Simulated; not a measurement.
**MoSeS (2H monolayer (Janus)): band gap by G0W0 on PBE**

Aim: the quasiparticle gap of MoSeS (2H monolayer (Janus)), starting from PBE.

Method: PBE, then G0W0 on it, plane waves, PAW.

**Experimental background.**

- Gap 1.755 eV: optical gap, A-exciton transition energy from PL; photoluminescence; 77 K; monolayer (exfoliated MoSe2 monolayer thermally sulfurized at 800 C) on SiO2/Si (“Lifetime of Excitons in Janus Monolayer MoSSe Prepared from Exfoliated MoSe2”, 2021, arxiv:2112.11211).

Report form: the programs' logs are mostly left out.

## 1. Set-up

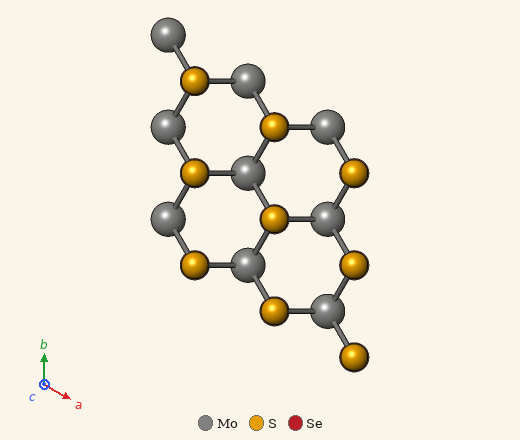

The cell as given, from above (molybdenum grey, sulfur orange, selenium red). 3×3×1 cells are drawn.

The cell holds 3 atoms: 1 Mo, 1 S and 1 Se. Cell: a = 3.252 Å, b = 3.252 Å, c = 29.700 Å, α = 90.0°, β = 90.0°, γ = 120.0°. Vacuum lies along c.

The structure was relaxed with PBE. The runs that relaxed it are not among those shown. The Coulomb interaction is cut off across the vacuum.

## 2. Bands along the symmetry lines

Levels along a band path, at the cheap level, show where the edges lie and whether the meshes to come will hold them.

This step: DFT, PBE, plane waves, PAW; PAW set soft_1.

input.yaml

```yaml
crystal:
  lattice:
    - [3.2515925541, 0.0, 0.0]
    - [-1.625796277, 2.8159617546, 0.0]
    - [0.0, 0.0, 29.7]
  atoms:
    - { symbol: Mo, position: [0.3333333333, 0.6666666667, 0.5029576217] }
    - { symbol: S, position: [0.6666666667, 0.3333333333, 0.554386657] }
    - { symbol: Se, position: [0.6666666667, 0.3333333333, 0.445613343] }
  periodic: [true, true, false]
kpoints:
  mp_grid: { grid: [6, 6, 1] }
  band_path:
    path:
      - [0, 0, 0]
      - [0.5, 0, 0]
      - [0.3333333333333, 0.3333333333333, 0]
      - [0, 0, 0]
    npoints: 10
hamiltonian:
  xc: pbe
  pseudopotentials: { kind: paw, paw: { folder: soft_1 } }
scf:
  occupations: { method: fermi_dirac, width: 0.02 }
  n_extra_bands: 5
output:
  eigenvalues: true
  write_density: true
  write_potential: true
  elf: true
  volumetric_format: npy
```

Started as:

```sh
$ dft run input.yaml --threads 4 --pin off --max-ram 17510MiB --backend cpu --events-out ev --progress --plain --runs-dir out
```

Run time: 4.6 s. Hardware: 4 threads of Arm Neoverse V1, shared host; peak memory 0.52 GiB; 16 s of CPU time.

Numbers from this step:

* filled bands: 18
* gap: 1.550 eV
* valence top at: Γ
* conduction bottom at: K
* least direct gap: 1.563 eV
* cell height: 29.70 Å
* thickness between outer atoms: 3.231 Å
* ionisation potential (top face): 6.021 eV
* electron affinity (top face): 4.472 eV

The gap is indirect, with the least direct gap 0.014 eV higher.

Electronic bands along the path, in eV, zero at the top of the highest nominally filled band:

```tsv
point	band 15	band 16	band 17	band 18	band 19	band 20	band 21	band 22
Γ	-1.89	-1.20	-1.20	0.00	2.80	2.80	3.12	3.12
M	-2.96	-1.86	-0.77	-0.61	2.06	2.48	3.67	4.16
K	-3.45	-2.87	-2.09	-0.01	1.55	2.84	3.30	4.58
Γ	-1.89	-1.20	-1.20	0.00	2.80	2.80	3.12	3.12
```

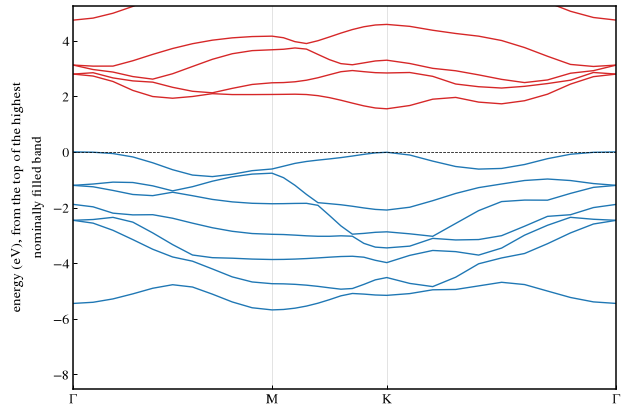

Electronic bands along the path; lines of filled and empty bands in two colours.

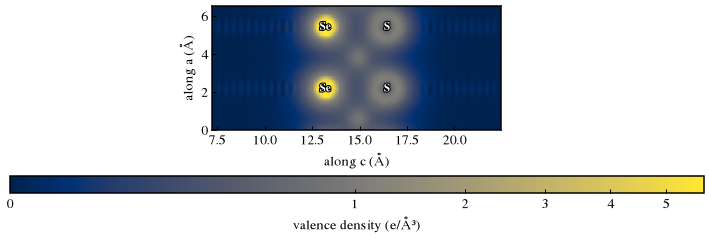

Valence density in the ca plane at fractional y = 0.333, with atoms of S and Se within 0.2 Å of it. It is the smooth field of the valence electrons, not physical close to the nuclei. The colour scale is stretched toward low values. The far vacuum is left out of the map.

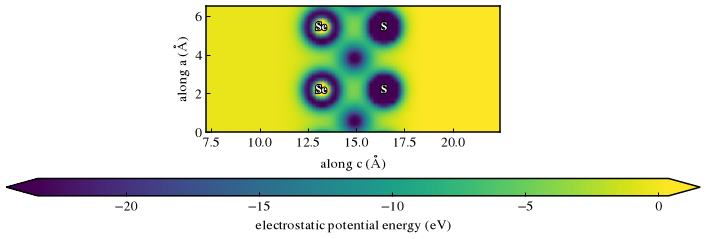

Electrostatic potential energy in the ca plane at fractional y = 0.333, with atoms of S and Se within 0.2 Å of it. With pseudopotentials it is smooth inside the atoms' cores, unlike the true potential. The far vacuum is left out of the map.

## 3. The quasiparticle correction

Now the one-shot GW correction: screening in the RPA, then the self-energy of the levels asked for. This step takes PAW set soft_1 files.

This step: G0W0 on PBE, plane waves, PAW; PAW set soft_1.

input.yaml, the sections that differ from step 2:

```yaml
kpoints:
  mp_grid: { grid: [6, 6, 1] }
scf:
  occupations: { method: fixed }
  convergence: { dr2_threshold: 1.0e-10 }
gw:
  n_empty_bands: 527
  ecut_chi: 90.0
  qp_bands: [v2, c2]
  qp_kpoints: band_edges
  screening: { model: contour_deformation }
# crystal, hamiltonian: as in step 2
# output: removed
```

It took 6 min on 4 threads; peak memory 5.1 GiB; 23 min of CPU time.

Numbers from this step:

- bands summed: 545
- plane waves in the screening matrix: 567
- q-points in the mesh: 36
- G0W0 gap on the mesh: 2.254 eV
- k of the valence top: 0.3333, 0.3333, 0
- k of the conduction bottom: 0.3333, 0.3333, 0
- starting gap on the mesh: 1.550 eV
- Z at the valence top: 0.7086
- Z at the conduction bottom: 0.7030
- least direct G0W0 gap on the computed points: 2.254 eV

The gap on the mesh goes from 1.55 eV to 2.25 eV, a correction of +0.70 eV. Between the two edge states, bare exchange in place of the xc potential would open the gap by 4.77 eV, and correlation takes back 4.08 eV.

Limits: finite bands, cutoff and mesh; coarse mesh for a sheet; no spin-orbit coupling. v1 is the top filled band, c1 the lowest empty one. The levels before and after the correction (eV, zero at the valence-band top of each column):

```tsv
	conduction bottom	valence top
Kohn-Sham	1.55	0.00
G0W0	2.25	0.00
```

```tsv
	level	occupation	energy (eV)
Kohn-Sham	(0.333 0.333 0) v2	2	-2.090
Kohn-Sham	(0.333 0.333 0) v1	2	-0.014
Kohn-Sham	(0.333 0.333 0) c1	0	1.550
Kohn-Sham	(0.333 0.333 0) c2	0	2.838
G0W0	(0.333 0.333 0) v2	2	-2.374
G0W0	(0.333 0.333 0) v1	2	0.000
G0W0	(0.333 0.333 0) c1	0	2.254
G0W0	(0.333 0.333 0) c2	0	3.505
```

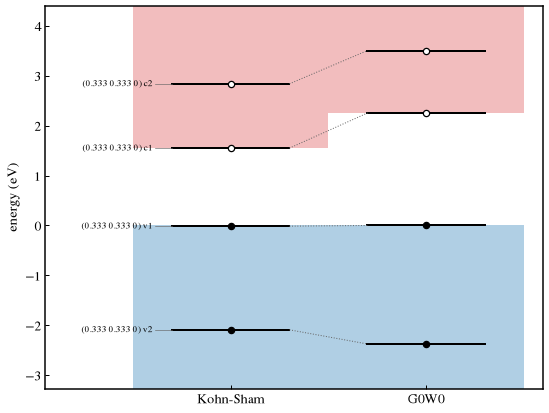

Levels before and after the correction. Shaded: valence and conduction bands. Filled marks are occupied levels, open marks empty ones.

How the two edges are built up, in eV (the quasiparticle level is the starting level plus Σx plus Σc less Vxc):

```tsv
run	edge	start	Σx	Σc	Vxc	Z	QP
G0W0	valence top	-5.66	-19.10	0.36	-18.71	0.71	-5.69
G0W0	conduction bottom	-4.09	-16.00	-3.72	-20.38	0.70	-3.44
```

## 4. What spin-orbit coupling does to the gap

Spin-orbit coupling can split or shift the edges; a non-collinear run measures by how much.

This step: DFT, PBE with spin-orbit coupling, plane waves, PAW; PAW set soft_1.

input.yaml

```yaml
crystal:
  lattice:
    - [3.2515925541, 0.0, 0.0]
    - [-1.625796277, 2.8159617546, 0.0]
    - [0.0, 0.0, 29.7]
  atoms:
    - { symbol: Mo, position: [0.3333333333, 0.6666666667, 0.5029576217] }
    - { symbol: S, position: [0.6666666667, 0.3333333333, 0.554386657] }
    - { symbol: Se, position: [0.6666666667, 0.3333333333, 0.445613343] }
  periodic: [true, true, false]
kpoints:
  mp_grid: { grid: [9, 9, 1] }
  band_path:
    path:
      - [0, 0, 0]
      - [0.5, 0, 0]
      - [0.3333333333333, 0.3333333333333, 0]
      - [0, 0, 0]
    npoints: 10
hamiltonian:
  xc: pbe
  pseudopotentials: { kind: paw_fr, paw: { folder: soft_1 } }
scf:
  occupations: { method: fixed }
  n_extra_bands: 10
magnetization:
  noncollinear: true
  spin_orbit: true
output:
  eigenvalues: true
```

Elapsed: 30 s, on 4 threads; peak memory 1.3 GiB; 1.9 min of CPU time.

This step gave:

| Item | Value |
| --- | --- |
| filled bands | 36 |
| gap | 1.470 eV |
| valence top at | K |
| conduction bottom at | K |
| least direct gap | 1.470 eV |
| cell height | 29.70 Å |
| thickness between outer atoms | 3.231 Å |
| ionisation potential (top face) | 5.950 eV |
| electron affinity (top face) | 4.480 eV |

The gap stands −0.08 eV against PBE, and the valence top moves to (0.333, 0.333, 0.000).

With spin-orbit coupling the PBE gap goes from 1.550 eV to 1.470 eV, a change of −0.080 eV, read at the same corners and edge points and on the mesh. Added to the G0W0 gap, 2.254 eV, it gives 2.174 eV.

## 5. Summary of results

| Item | Value |
| --- | --- |
| PBE gap | 1.55 eV, indirect (only 14 meV under the direct gap) |
| G0W0 gap on the mesh | 2.25 eV, from k = (0.333, 0.333, 0.000) to k = (0.333, 0.333, 0.000) |
| with the spin-orbit change | 2.17 eV |
| GW settings | 6×6×1 mesh, 527 empty bands, screening to 90 eV, PAW set soft_1 files |
| known limits | not at the basis limit; coarse mesh for a sheet |

The correction moves the gap on the mesh from 1.55 eV to 2.25 eV (+0.70 eV). The two states that bound the G0W0 gap shift by −0.04 and +0.65 eV on the run's own scale; in a sheet such absolute shifts are far from their band limit. Z is 0.71 and 0.70 at the edges, as usual for well-defined quasiparticles. The GW step took 6 min, about 79 times the 4.6 s of the PBE step. The run is at finite bands, cutoff and mesh; with a second rung (263 bands and 54 eV gave 2.25 eV, 545 bands and 90 eV 2.25 eV), a line in one over the bands estimates the limit at 2.26 eV on this mesh. Against experiment, by G0W0@PBE with the spin-orbit change: the direct gap of 2.16 eV lies +0.41 eV from the measured 1.755 eV (exciton, 77 K, on SiO2/Si, 2021). An exciton line or allowed optical edge lies below the quasiparticle gap by the binding energy; a forbidden edge can push the onset above it. The computed sheet is free-standing; a substrate or cover screens it further and lowers both gap and binding, while the exciton line moves little. The step to the limit would move the fundamental gap by +0.004 eV. The calculation has static nuclei and no excitons; a measured gap holds zero-point and thermal motion, which mostly lowers it. The coupling also moves a band edge to another k point, so its change of the gap does not carry over to G0W0 exactly. The mesh in the plane is coarse for a sheet; gap and any exciton binding can still move on denser ones.

[Paths, hosts, dates, memory and timing lines, banners, echoed tables and standing remarks are left out of the program output.]

[Logs are printed without paths, hosts, clocks, repeated set-up lines and the standing remarks that a program may print on its own settings, such as how far it seeks lower states.]

[Runs of the session that timed out or met a known fault of the program may be left out.]

[Cells called generated may have been cut or substituted from an entry of the Crystallography Open Database or the Materials Project.]

[Hosts, paths, dates, database ids (printed as entryN), source tags and the programs' standing remarks are cut or masked in the printed files.]
